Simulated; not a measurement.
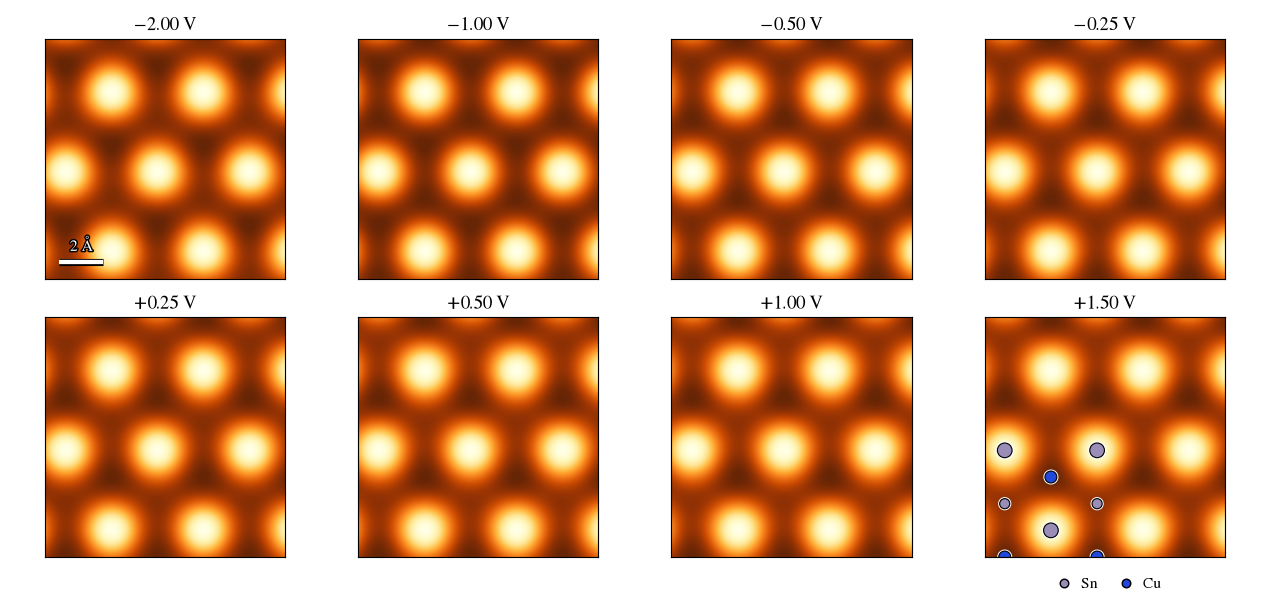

Constant-height images of CuSn(001) (P6_3/mmc bulk, 11 atomic planes (those closer than 0.6 Å count as one), 12 Å, Sn-terminated, slab composition Sn6Cu5) at 8 sample biases, each on its own colour scale; the last has the atoms seen from above drawn over one corner (deeper ones smaller).

The STM signal is simulated in the Tersoff–Hamann approximation. Bias windows are sharp sums over the levels of the k mesh.

Computed with DFT LDA, scalar-relativistic, plane waves, PAW. Cutoff 420 eV, 18 × 18 k-points, Gaussian smearing 0.1 eV, dipole correction. The slab is a cut without reconstruction beyond its cell, at the source's lattice constants, with its lower half held fixed and the rest relaxed. No spin polarisation. Spin–orbit coupling is left out; with Sn it can shift levels and gaps. The run couldn't confirm all of its levels under its output density. The run warns that the functional's potential is rough in the thin density of the vacuum, where the tip is; weak contrasts and barriers may feel it.

```
CELL_PARAMETERS angstrom
4.19000 0.00000 0.00000
-2.09500 3.62865 0.00000
0.00000 0.00000 32.71500
ATOMIC_POSITIONS crystal
Sn 0.33333 0.66667 0.30567
Cu 0.00000 0.00000 0.34454
Sn 0.66667 0.33333 0.38340
Cu 0.00000 0.00000 0.42227
Sn 0.33333 0.66667 0.46113
Cu 0.00000 0.00000 0.49691
Sn 0.66667 0.33333 0.53390
Cu 0.00000 0.00000 0.57114
Sn 0.33333 0.66667 0.61053
Cu 0.00000 0.00000 0.64609
Sn 0.66667 0.33333 0.67751
```

Question: How do the images change with bias?

Answer:
```json
{"bias": "−2.00 V", "height (Å)": "3.0", "bright/dark": "3.6", "brightest over": "top Sn atoms"}
{"bias": "−1.00 V", "height (Å)": "3.0", "bright/dark": "3.5", "brightest over": "top Sn atoms"}
{"bias": "−0.50 V", "height (Å)": "3.0", "bright/dark": "4.4", "brightest over": "top Sn atoms"}
{"bias": "−0.25 V", "height (Å)": "3.0", "bright/dark": "5", "brightest over": "top Sn atoms"}
{"bias": "+0.25 V", "height (Å)": "3.0", "bright/dark": "4.7", "brightest over": "top Sn atoms"}
{"bias": "+0.50 V", "height (Å)": "3.0", "bright/dark": "4.4", "brightest over": "top Sn atoms"}
{"bias": "+1.00 V", "height (Å)": "3.0", "bright/dark": "4.1", "brightest over": "top Sn atoms"}
{"bias": "+1.50 V", "height (Å)": "3.0", "bright/dark": "3.5", "brightest over": "top Sn atoms"}
```

The slab has states at the Fermi level, so this model gives a current down to small biases. Its work function (top face) is 4.43 eV.

Cost: of two timed runs behind this (inputs of 11 atoms), the shorter took 2.5 min of wall time and the longer 3.2 min, on 2 threads of Intel Xeon Platinum 8259CL (Skylake/Cascade Lake). Among them: LDA relaxation, 3.2 min. Launch command: `dft run input.yaml --threads 2 --pin off --max-ram 4423MiB --backend cpu --events-out ev --progress --plain --runs-dir out`. The hosts were shared, so the times are rough. The program was a development build.
